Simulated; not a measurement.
# AlN (F-43m):V_N, thermodynamic levels from a 54-atom cell, part 2 of 2

Wanted: the transition levels of a vacancy in AlN (F-43m), from a cell of 54 host atoms with 1 N taken out.

Place-levels on r2SCAN runs: charge-transition levels and formation energies with image-charge correction and potential alignment at the atomic sites; PAW set soft_1.

So far. Step 3 (Levels against the band edges, r2SCAN): Under r2SCAN the gap is 3.92 eV, (+3/+2) -0.21 (outside the gap), (+2/+1) 0.39, (+1/0) 3.59, (0/−1) 4.34 (outside the gap) eV.

## Step 4: The same at the relaxations' own k-points

The relaxations' own energies give the levels at their sampling, for comparison.

Input file levels.relax_mesh.yaml:

```yaml
host:
  run: host.relax.run
states: [qm1.relax.run, q0_M1.relax.run, qp1.relax.run, qp2_M1.relax.run, qp3.relax.run]
chemical_potentials:
  "N":
    energy: -384.814403
    dataset: "<sha256 of the dataset>"
```

Started as:

```
$ dft place-levels levels.relax_mesh.yaml -- --threads 4 --pin off --max-ram 7536MiB
```

Numbers of over 12 decimals in the logs are rounded to 6 here.

The program printed:

```text
(+3/+2) 0.503 eV beneath the valence edge, in the valence band
(+2/+1) 0.125 eV above the valence edge, 3.746 eV under the conduction edge
(+1/0) 3.678 eV above the valence edge, 0.192 eV under the conduction edge
(0/-1) 4.395 eV above the valence edge, in the conduction band
formation energy of charge +3: +2.538 eV with the Fermi level at the valence edge
formation energy of charge +2: +2.035 eV with the Fermi level at the valence edge
formation energy of charge +1: +2.160 eV with the Fermi level at the valence edge
formation energy of charge 0: +5.838 eV with the Fermi level at the valence edge
formation energy of charge -1: +10.233 eV with the Fermi level at the valence edge
  edges by r2scan, gap 3.870 eV; the host is sampled to repeats of 9.27 Å
[... the lines on each state left out ...]
```

The job ended after 0.3 s (4 threads of Intel Xeon Platinum 8259CL at 2.50GHz (Skylake/Cascade Lake), shared host).

Levels between neighbouring charges, in eV above the valence top:

|  | gap (eV) | (+3/+2) | (+2/+1) | (+1/0) | (0/−1) |
| --- | --- | --- | --- | --- | --- |
| one point at (¼, ¼, ¼) | 3.87 | -0.50 | 0.12 | 3.68 | 4.40 |
| a 2×2×2 shifted mesh | 3.92 | -0.21 | 0.39 | 3.59 | 4.34 |

Going from one point at (¼, ¼, ¼) to a 2×2×2 shifted mesh moves the levels that carry no band-filling term by up to 0.29 eV and formation energies against the elements by up to 0.57 eV.

## Step 5: Placing the levels, PBEsol

PBEsol on the same structure is run to see how far the result rests on the functional, though not on the errors that semilocal functionals share.

Input file qm1.pbesol/input.yaml:

```yaml
crystal:
  checkpoint: "../qm1.relax.run"
  host: checkpoint
total_charge: -1
basis:
  ecutwfc: 420
  xc_grid: 2
hamiltonian:
  xc: pbesol
  pseudopotentials: { kind: paw, paw: { folder: soft_1 }, xc_functional: pbe }
kpoints:
  mp_grid: { grid: [2, 2, 2], shift: [0.5, 0.5, 0.5] }
scf:
  occupations: { method: fermi_dirac, width: 0.01 }
  max_iter: 80
output:
  forces: true
  eigenvalues: true
  charged_corrections:
    epsilon: 4.64
    static_epsilon: 8.51
    defect_position: [0.416667, 0.416667, 0.416667]
  eigenstates: { localisation: true }
  populations: true
  band_densities: [{ bands: [v1, v1] }, { bands: [c1, c1] }]
  write_density: true
  write_potential: true
  volumetric_format: npy
checkpoint:
  write: "../qm1.pbesol.run"
  compress: false
  write_wavefunctions: false
  write_every: 100000
```

The job ended after 27 s (4 threads; peak memory 1.9 GiB).

Input file levels.pbesol.yaml:

```yaml
host:
  run: host.pbesol.run
  levels_from: { run: edges.pbesol.run }
states: [qm1.pbesol.run, q0_M1.pbesol.run, qp1.pbesol.run, qp2_M1.pbesol.run, qp3.pbesol.run]
geometry_from:
  qm1.pbesol.run: qm1.relax.run
  q0_M1.pbesol.run: q0_M1.relax.run
  qp1.pbesol.run: qp1.relax.run
  qp2_M1.pbesol.run: qp2_M1.relax.run
  qp3.pbesol.run: qp3.relax.run
  host.pbesol.run: host.relax.run
chemical_potentials:
  "N":
    energy: -378.476431
    dataset: "<sha256 of the dataset>"
```

Started as:

```
$ dft place-levels levels.pbesol.yaml -- --threads 4 --pin off --max-ram 7536MiB
```

The program printed:

```text
(+3/+2) 0.308 eV beneath the valence edge, in the valence band
(+2/+1) 0.061 eV above the valence edge, 3.119 eV under the conduction edge
(+1/0) 3.271 eV above the valence edge, in the conduction band
(0/-1) 3.584 eV above the valence edge (+3.797 eV without the band-filling correction), in the conduction band
formation energy of charge +3: +2.728 eV with the Fermi level at the valence edge
formation energy of charge +2: +2.420 eV with the Fermi level at the valence edge
formation energy of charge +1: +2.481 eV with the Fermi level at the valence edge
formation energy of charge 0: +5.752 eV with the Fermi level at the valence edge
formation energy of charge -1: +9.336 eV with the Fermi level at the valence edge
  edges by pbesol of host.levels_from (edges.pbesol.run), its mesh sampled to repeats of 33.99 Å (the valence edge +0.058 eV and the conduction edge -0.411 eV from those of the host's own run), gap 3.179 eV; the host is sampled to repeats of 18.54 Å
[... the lines on each state left out ...]
```

Run time: 0.62 s. Hardware: 4 threads.

Under PBEsol the gap is 3.18 eV, (+3/+2) -0.31 (outside the gap), (+2/+1) 0.06, (+1/0) 3.27 (outside the gap), (0/−1) 3.58 (outside the gap) (with band filling) eV.

## Step 6: Side by side

Levels between neighbouring charges, in eV above each run's own valence top:

|  | gap (eV) | (+3/+2) | (+2/+1) | (+1/0) | (0/−1) | CPU time a state at this stage (restarts are quicker than cold starts) |
| --- | --- | --- | --- | --- | --- | --- |
| r2SCAN, 2×2×2 shifted mesh | 3.92 | -0.21 | 0.39 | 3.59 | 4.34 | 4.8 min |
| PBEsol on r2SCAN structures, 2×2×2 shifted mesh | 3.18 | -0.31 | 0.06 | 3.27 | 3.58 | 2.6 min |

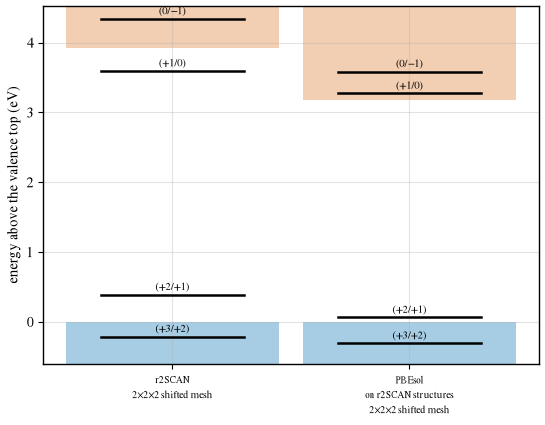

Levels between stable charges at each rung, each against its own band edges (shaded).

## Step 7: Summary of results

```yaml
gap_of_the_host: 3.92 eV (r2SCAN)
level_plus_3_plus_2: 0.21 eV below the valence top
level_plus_2_plus_1: 0.39 eV above the valence top
level_plus_1_over_0: 3.59 eV above the valence top
level_0_minus_1: 4.34 eV above the valence top, past the conduction bottom
lowest_of_the_charges_placed_just_above_the_valence_top_0p02_ev: +2
lowest_of_the_charges_placed_just_below_the_conduction_bottom_0p02_ev: 0
lowest_formation_energy_at_mid_gap_of_the_charges_run_al_rich: 1.49 eV
lowest_formation_energy_at_mid_gap_of_the_charges_run_n_rich: 4.69 eV
```

In words: Of the charges placed (−1, 0, +1, +2 and +3), the lowest changes at 0.39 eV (+2/+1) and 3.59 eV (+1/0) above the valence top, in a gap of 3.92 eV. (+2/+1) lies nearer to a band edge than the share of the finite-size correction in it (0.64 eV), and that correction holds for a localised charge alone. States placed: +3 at 0 μB; +2 at 1 μB; +1 at 0 μB; 0 at 1 μB; −1 at 0 μB. Other spin states or structures, where not listed, weren't placed. Corrections reach 1.9 eV, so the cell is small for these charges and their levels are rough. Going from one point at (¼, ¼, ¼) to a 2×2×2 shifted mesh moves the levels that carry no band-filling term by up to 0.29 eV and formation energies against the elements by up to 0.57 eV. The program doubts the alignment of potentials for at least one state, a sign that the cell is small. Limits: r2SCAN makes the gap too small and tends to spread out bound carriers; where a gas molecule sets a chemical potential or the host's formation energy, its binding is uncorrected; force components of up to 0.26 eV/Å remain in a run at the final settings.

[Logs are printed without paths, hosts, clocks, repeated set-up lines and the standing remarks that a program may print on its own settings, such as how far it seeks lower states.]

[Hosts, paths, dates, database ids (printed as entryN), source tags and the programs' standing remarks are cut or masked in the printed files.]

[Where a table of states has a column of steps, it counts the stored structures, which are thinned; the runs took as many ionic steps or more.]

[A defect's name tells the site on which it was built; relaxed atoms can leave that site.]

[For some hosts the program warned that the k-mesh of the response run may be too coarse for force constants and the static dielectric constant; such warnings are not shown here.]
